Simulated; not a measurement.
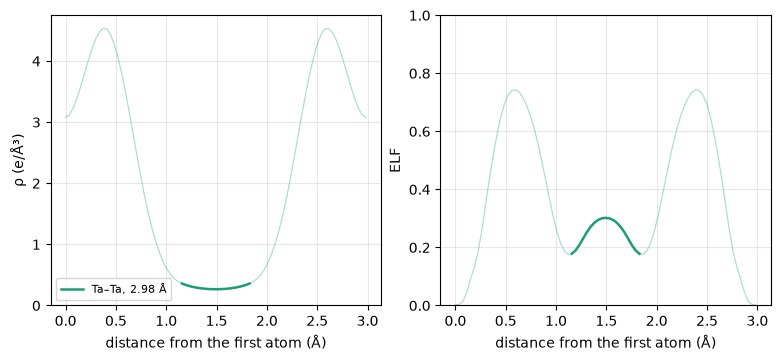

Figure 1: Ta. Valence charge density (pseudo) and ELF along straight lines between neighbouring atoms. Thin, pale parts lie inside the atomic spheres.

Space group Fm-3m.

Theory: Kohn-Sham DFT of a periodic cell, PBE, built-in PAW.

Core electrons are frozen (PAW), and the valence fields are smoothed inside the atomic spheres.

### What can be read from the curves?

Ta–Ta (2.98 Å): the density is about 0.27 e/Å³ at the midpoint; the ELF is about 0.30 at the midpoint.

Cost: the PBE single point behind this took 0.93 s on 2 threads of Arm Neoverse V1, with a peak memory of 0.26 GiB. The host was shared with other jobs. The program was a development build.
